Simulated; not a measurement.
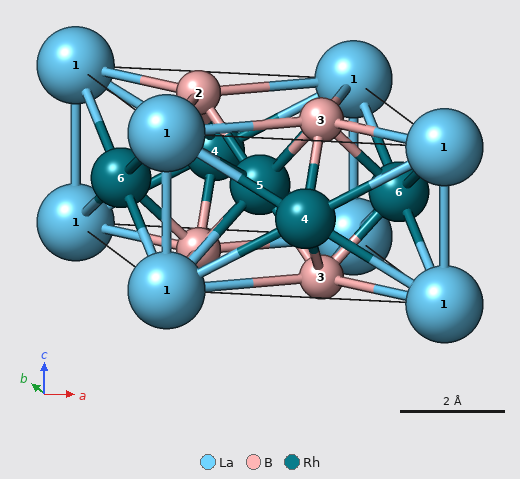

*The structure as given in the input (ball-and-stick view of the cell of the calculation, seen slightly off an axis; atoms are numbered from 1 in the order of the input).*

## Run report: LaRh3B2, field-gradient calculation

System: LaRh3B2 (P6/mmm, 6 atoms in the cell).
Method: DFT r2SCAN, scalar-relativistic, plane waves, PAW, no spin polarisation.

The structure derives from an entry of the Crystallography Open Database. Figures and captions count atoms from 1; the log counts them from 0 in places.

### The program's output
```
La: projections on atomic orbitals take those of the free atom [Kr 4d10] 4f0 5s2 5p6 5d1 6s2, of charge +0.00 (hamiltonian.pseudopotentials.projection_atoms); the dataset's partial waves leave at most 1.9e-5 of an orbital's norm unspanned inside its sphere
Rh, La: output.efg is read without spin–orbit coupling, which moves field gradients at and beside such atoms by some per cent and up to a factor of two; PAW files take it under magnetization.noncollinear and magnetization.spin_orbit
Engine: dft, x86_64-unknown-linux-gnu
Pseudopotentials: kind: paw
Pseudopotential: La, paw, valence charge 11, recommended cutoff 500 eV (meta_gga), La.paw
Pseudopotential: B, paw, valence charge 3, recommended cutoff 500 eV (meta_gga), B.paw
Pseudopotential: Rh, paw, valence charge 17, recommended cutoff 500 eV (meta_gga), Rh.paw
Functional definition: r2SCAN
  parameter k0 = 0.174
  parameter k1 = 0.065
  parameter a1 = 4.9479
  exchange = r2scan_x(k0 = k0, k1 = k1, a1 = a1)
  correlation = r2scan_c
Crystal: 6 atoms, lattice volume = 81.778 Å³
Basis set: ecut = 500 eV, 2051 PW (Γ), exchange–correlation on 160×160×96 points (64 copies of the dense FFT grid, shifted against one another)
Bands: 41, of which v1, the nominal top of the filled ones, is band 34 counted from 1 (33 counted from 0)
Symmetry: 24 space group operations
Space group: P6/mmm (ITA 191), of the structure as read, at distance tolerance 4.3e-5 Å
k-points: 70 of 768
Non-local potential: La, projectors of the file, l = 0: 3, l = 1: 2, l = 2: 2, l = 3: 3
Non-local potential: B, projectors of the file, l = 0: 2, l = 1: 2, l = 2: 1
Non-local potential: Rh, projectors of the file, l = 0: 3, l = 1: 2, l = 2: 2, l = 3: 1
PAW form: soft (Blöchl's): semilocal exchange-correlation on the pseudo side does not see the compensation charge
PAW frozen core: La, regenerated for the run's functional (the file was generated under x = pbe(κ = 0.804, μ = 0.2195149727645171), c = pbe(β = 0.06672455060314922))
PAW frozen core: B, regenerated for the run's functional (the file was generated under x = pbe(κ = 0.804, μ = 0.2195149727645171), c = pbe(β = 0.06672455060314922))
PAW frozen core: Rh, regenerated for the run's functional (the file was generated under x = pbe(κ = 0.804, μ = 0.2195149727645171), c = pbe(β = 0.06672455060314922))
PAW one-centre angular grid: La, 974 points (default); XC on 160 Gauss nodes
PAW one-centre angular grid: B, 302 points (default); XC on 160 Gauss nodes
PAW one-centre angular grid: Rh, 590 points (default); XC on 160 Gauss nodes
Initial density: superposition of atomic densities (neutral atoms: chi_scale 0, normalization atom), corrected by the library's trained network
Initial wavefunctions: pseudopotential atomic-orbital guess
Functional: x = r2scan, c = r2scan; τ floored in thin density (d = 2e-4 eV/Å³)
SCF iter   1: F=—  HF=-25827.862178 eV  |F-HF|=—  |Δ(HF+E_count)|=         —  Δρ=1.46e-2  dr2=3.40e-1  dr2_τ=1.71e-1  ethr=1.77e-3  ⟨swp⟩=5.5  Hψ=10506  notcnv=0  defer=2
preconditioner: auto → Kerker (q_TF=auto, 2.646 Å⁻¹)  [metal: Δε(μ)=0.019 eV  Ē_g=7.959 eV  σ=0.050 eV  W_gap=0.21  n_scr=26 (ndim 8)  ℏωp=26.6 eV  f_vac=0.000  D(μ)=3.51/eV (n_scr^D=32)]
SCF iter   2: F=—  HF=-25827.956470 eV  |F-HF|=—  |Δ(HF+E_count)|=   9.43e-2  Δρ=6.91e-3  dr2=5.87e-2  dr2_τ=7.58e-3  ethr=4.99e-4  ⟨swp⟩=2.9  Hψ=5296  notcnv=0  defer=144
SCF iter   3: F=—  HF=-25827.952311 eV  |F-HF|=—  |Δ(HF+E_count)|=   4.16e-3  Δρ=3.13e-3  dr2=1.69e-2  dr2_τ=2.72e-4  ethr=8.64e-5  ⟨swp⟩=2.8  Hψ=3368  notcnv=0  defer=144
SCF iter   4: F=—  HF=-25827.950420 eV  |F-HF|=—  |Δ(HF+E_count)|=   1.89e-3  Δρ=8.87e-4  dr2=5.69e-4  dr2_τ=3.07e-5  ethr=2.48e-5  ⟨swp⟩=2.8  Hψ=4557  notcnv=0  defer=144
SCF iter   5: F=—  HF=-25827.950493 eV  |F-HF|=—  |Δ(HF+E_count)|=   7.31e-5  Δρ=2.52e-4  dr2=1.42e-4  dr2_τ=2.91e-6  ethr=8.37e-7  ⟨swp⟩=2.0  Hψ=4569  notcnv=0  defer=144
SCF iter   6: F=—  HF=-25827.950487 eV  |F-HF|=—  |Δ(HF+E_count)|=   6.73e-6  Δρ=1.02e-4  dr2=1.78e-5  dr2_τ=6.14e-7  ethr=2.09e-7  ⟨swp⟩=2.0  Hψ=4209  notcnv=0  defer=144
SCF iter   7: F=—  HF=-25827.950488 eV  |F-HF|=—  |Δ(HF+E_count)|=   1.25e-6  Δρ=3.96e-5  dr2=2.82e-6  dr2_τ=2.71e-8  ethr=2.62e-8  ⟨swp⟩=1.7  Hψ=3049  notcnv=0  defer=144
SCF iter   8: F=-25827.950488 eV  HF=-25827.950488 eV  |F-HF|=1.65e-8  |Δ(HF+E_count)|=   2.80e-7  Δρ=4.02e-6  dr2=3.04e-8  dr2_τ=6.03e-10  ethr=1.47e-10  ⟨swp⟩=8.9  Hψ=13495  notcnv=0
SCF 1 converged in 8 iterations: F = -25827.950488 eV  dr2 = 3.04e-8
  greatest PAW one-centre occupation: 1.000 electrons in one spin orbital (limit 2), on the Rh atom at site 5 (counted from 0), in its partial waves of l = 1
SCF converged after 8 iterations
Free energy (F): -25827.950488 eV
Harris-Foulkes:  -25827.950488 eV  (|F-HF|=1.65e-8)
Internal energy: -25827.946716 eV  (E = F + TS)
E sigma→0 (E₀):  -25827.948602 eV
Entropy (-TS):   -0.003772 eV (-0.629 meV/atom)
Fermi energy:    18.219396 eV
--- Per-component energies (eV) ---
  E_band       = -418.533077
  E_kinetic    = 2010.563102
  E_local      = -6452.376769  (includes V_loc(G=0)·N_el)
  E_nonlocal   = 1182.171320
  E_hartree    = 2424.365522
  E_xc         = -848.060234
  E_vxc        = -1190.386222  (∫ρ·V_xc dr)
  E_paw        = -16411.276684  (= ΣΔE_a)
  E_vpaw       = -894.009243  (= ΣTr[D̂ρ^β])
  E_aug_tail   = 0.001995  (compensation charges beyond the density's cutoff)
  E_vtau       = 76.765615  (kinetic-family band-sum trace: ∫τ·v_τ [+ j·A + Jᵃ·Aᵃ] dr)
  E_ewald      = -7732.256717
  E_core_change = -1.078250  (= ΣΔE_core)
  E_smearing   = -0.003772  (= −TS)
  E_closure    = 0.000000  (closes the sum)
  Σ components = -25827.950488   (vs F -25827.950488, Δ=0.00e0)
--- Forces (eV/Å), atoms counted from 1 ---
  atom   1  La    -0.00000000    -0.00000000     0.00000000
  atom   2  B      0.00000000    -0.00000000     0.00000000
  atom   3  B     -0.00000000     0.00000000    -0.00000000
  atom   4  Rh     0.00000000     0.00000000     0.00000000
  atom   5  Rh     0.00000000     0.00000000     0.00000000
  atom   6  Rh     0.00000000    -0.00000000     0.00000000
  max |Σ_I F_I| component: 1.85e-17 eV/Å
--- Stress (GPa, compression-positive) ---
        0.160036      -0.000000       0.000000
        0.000000       0.160036      -0.000000
        0.000000      -0.000000       0.025273
  P = ⅓ Tr σ = 0.1151 GPa (1.151 kbar)
--- PAW observables at the nuclei: V_zz in 10²¹ V/m², potentials from the cell's mean, atoms counted from 1 ---
  atom   1  La V_zz =   +34.583129   η = 0.0000   by run symmetry: allowed   C_q = +172.2606 MHz
            electrostatic potential = -9882.855371 V   contact ρ = 2245811.438313 e/Å³
  atom   2  B  V_zz =    -0.287058   η = 0.0000   by run symmetry: allowed   C_q = -0.2817 MHz
            electrostatic potential = -335.221538 V   contact ρ = 486.076243 e/Å³
  atom   3  B  V_zz =    -0.287058   η = 0.0000   by run symmetry: allowed   C_q = -0.2817 MHz
            electrostatic potential = -335.221538 V   contact ρ = 486.076243 e/Å³
  atom   4  Rh V_zz =    -4.491336   η = 0.3830   by run symmetry: allowed
            electrostatic potential = -7025.725982 V   contact ρ = 789346.875801 e/Å³
  atom   5  Rh V_zz =    -4.491336   η = 0.3830   by run symmetry: allowed
            electrostatic potential = -7025.725982 V   contact ρ = 789346.875798 e/Å³
  atom   6  Rh V_zz =    -4.491336   η = 0.3830   by run symmetry: allowed
            electrostatic potential = -7025.725982 V   contact ρ = 789346.875798 e/Å³
--- Band table (eV; the first three rows and the last of 70) ---
  k-point 0: bands = ["-62.7707", "-62.7201", "-62.7201", "-30.3097", "-29.9515", "-29.9515", "-29.8645", "-29.8059", "-29.8059", "-29.6598", "-29.6598", "-29.5485", "-15.3595", "1.2983", "1.2983", "2.5770", "7.2850", "11.6495", "11.7056", "11.7056", "12.3520", "12.8293", "13.6899", "13.9908", "13.9908", "15.2623", "15.2623", "16.3006", "16.3006", "16.9226", "16.9226", "17.0950", "18.2085", "18.2085", "18.7157", "19.0066", "19.5237", "20.4014", "20.4014", "20.5246", "20.5246"]
  k-point 1: bands = ["-62.7703", "-62.7198", "-62.7198", "-30.3089", "-29.9508", "-29.9508", "-29.8709", "-29.8118", "-29.8118", "-29.6593", "-29.6593", "-29.5481", "-15.3309", "1.3218", "1.3218", "2.3332", "7.4024", "11.0930", "11.8352", "11.8352", "12.8028", "12.9686", "13.8465", "14.0456", "14.0456", "15.0276", "15.0276", "16.3207", "16.3207", "16.7664", "16.7664", "17.0231", "18.5259", "18.5259", "18.7181", "19.2379", "19.3871", "20.3320", "20.3320", "20.5096", "20.5096"]
  k-point 2: bands = ["-62.7692", "-62.7188", "-62.7188", "-30.3068", "-29.9489", "-29.9489", "-29.8885", "-29.8279", "-29.8279", "-29.6579", "-29.6579", "-29.5469", "-15.2514", "1.3871", "1.3871", "1.7166", "7.7445", "10.3851", "12.2035", "12.2035", "12.7016", "13.8483", "14.1991", "14.2114", "14.2114", "14.5133", "14.5133", "16.3762", "16.3762", "16.5182", "16.5182", "16.8361", "18.7247", "18.8328", "18.8328", "18.9024", "19.9765", "20.1084", "20.1084", "20.6405", "20.6405"]
  k-point 69: bands = ["-62.7434", "-62.7364", "-62.7147", "-30.1281", "-30.0698", "-29.9312", "-29.9221", "-29.8937", "-29.8839", "-29.7123", "-29.6334", "-29.6071", "-14.9058", "-0.2835", "1.6921", "1.6947", "9.6483", "10.0077", "11.9893", "12.6609", "13.1192", "13.7765", "13.8840", "14.1342", "14.3855", "14.5062", "14.5517", "16.0495", "16.4585", "16.4585", "16.6706", "16.8037", "17.6048", "17.6727", "17.7743", "18.2092", "20.1528", "20.5770", "20.9103", "21.2969", "21.6320"]
--- Löwdin populations: 6 sites ---
  site symbol       q [e]
     0     La     10.8017
     1      B      3.5914
     2      B      3.5914
     3     Rh     16.6009
     4     Rh     16.6009
     5     Rh     16.6009
  spilling = 0.003130 (of n_electrons = 68.000000)
--- Occupation matrices: 1 shell (Löwdin-built; ε = 2.00e-2, provisional) ---
  La0 f_4F: site group D6h (6/mmm)
  La0 f_4F -      Tr n = 0.1424  λ = 0.013 0.017 0.017 0.018 0.025 0.026 0.026  [7× z3 0.14 E1u(0.29)]
  Tr n, λ and their labels are of the run-group-symmetrised matrices; stabiliser: 48 of 48 elements of G0×{1,Θ} (closed), max defect 1.5e-16 at τ = 4.2e-3
```

### File populations.tsv
```
# site	symbol	l	j	q
# orbitals = lowdin
# n_electrons = 68.000000
# spilling = 0.003130
# projection_atom_La: [Kr 4d10] 4f0 5s2 5p6 5d1 6s2
0	La	0_5S	-	1.880022
0	La	0_6S	-	0.491755
0	La	1_5P	-	5.889636
0	La	2_5D	-	2.255511
0	La	3_4F	-	0.284781
1	B	0_2S	-	1.098270
1	B	1_2P	-	2.493091
2	B	0_2S	-	1.098270
2	B	1_2P	-	2.493091
3	Rh	0_4S	-	1.976822
3	Rh	0_5S	-	0.478158
3	Rh	1_4P	-	5.978541
3	Rh	2_4D	-	8.167391
4	Rh	0_4S	-	1.976822
4	Rh	0_5S	-	0.478158
4	Rh	1_4P	-	5.978541
4	Rh	2_4D	-	8.167391
5	Rh	0_4S	-	1.976822
5	Rh	0_5S	-	0.478158
5	Rh	1_4P	-	5.978541
5	Rh	2_4D	-	8.167391
```

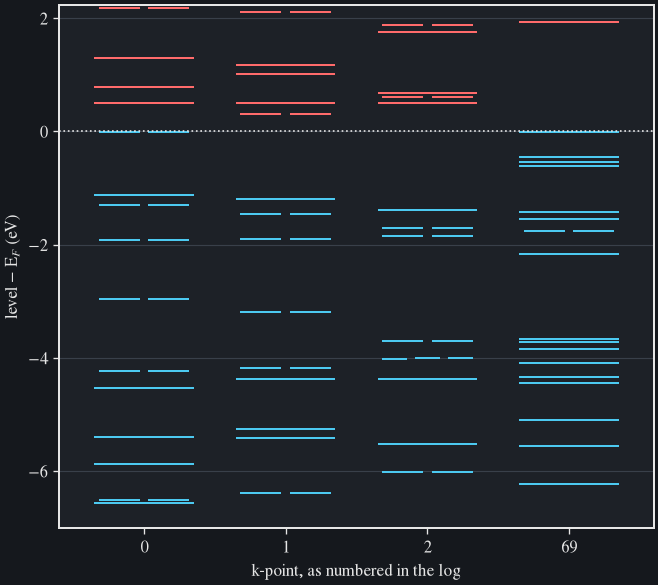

*Kohn–Sham levels near the Fermi level (dotted) at the few k-points that the log prints; levels within 0.02 eV of each other stand side by side.*

The system is metallic on the full mesh.

The run was set up as follows.

### Input
```yaml
crystal:
  lattice:
    - [5.483, 0.0, 0.0]
    - [-2.7415, 4.748417289, 0.0]
    - [0.0, 0.0, 3.141]
  atoms:
    - { symbol: La, position: [0.0, 0.0, 0.0] }
    - { symbol: B, position: [0.3333333333, 0.6666666667, 0.0] }
    - { symbol: B, position: [0.6666666667, 0.3333333333, 0.0] }
    - { symbol: Rh, position: [0.5, 0.0, 0.5] }
    - { symbol: Rh, position: [0.5, 0.5, 0.5] }
    - { symbol: Rh, position: [0.0, 0.5, 0.5] }
basis:
  ecutwfc: 500
  ecutrho_ratio: 4
kpoints:
  mp_grid: { grid: [8, 8, 12] }
hamiltonian:
  xc: r2scan
scf:
  occupations: { method: gaussian, width: 0.05 }
output:
  forces: true
  stress: true
  eigenvalues: true
  populations: true
  hubbard: { sites: [{ species: La, l: f }] }
  efg:
    contact_densities: true
    quadrupole_moments_barn: { B: 0.04059, La: 0.206 }
```

Launched with:
```bash
dft run input.yaml --threads 4 --pin off --max-ram 10240MiB --backend cpu --events-out ev --progress --plain --runs-dir out
```

### Key numbers

```csv
quantity,value
outcome,converged
space group (tolerance 0.01 Å),P6/mmm (191)
electrons treated,68
free energy,−25827.9505 eV
Fermi energy,18.219 eV
gap on the k-point mesh,none (metallic)
pressure,0.12 GPa
field gradient V_zz (10²¹ V/m²),"La 34.58, B −0.29, B −0.29, Rh −4.49, Rh −4.49, Rh −4.49"
largest force (length of the vector),under 0.001 eV/Å
hardware,"4 threads of Intel Xeon @ 2.50GHz (Skylake/Cascade Lake), 64 GiB of memory available, shared host"
wall time,14 s (CPU time 46 s)
peak memory,0.86 GiB
```

### Notes

The program warns: the field gradients leave out spin–orbit coupling.
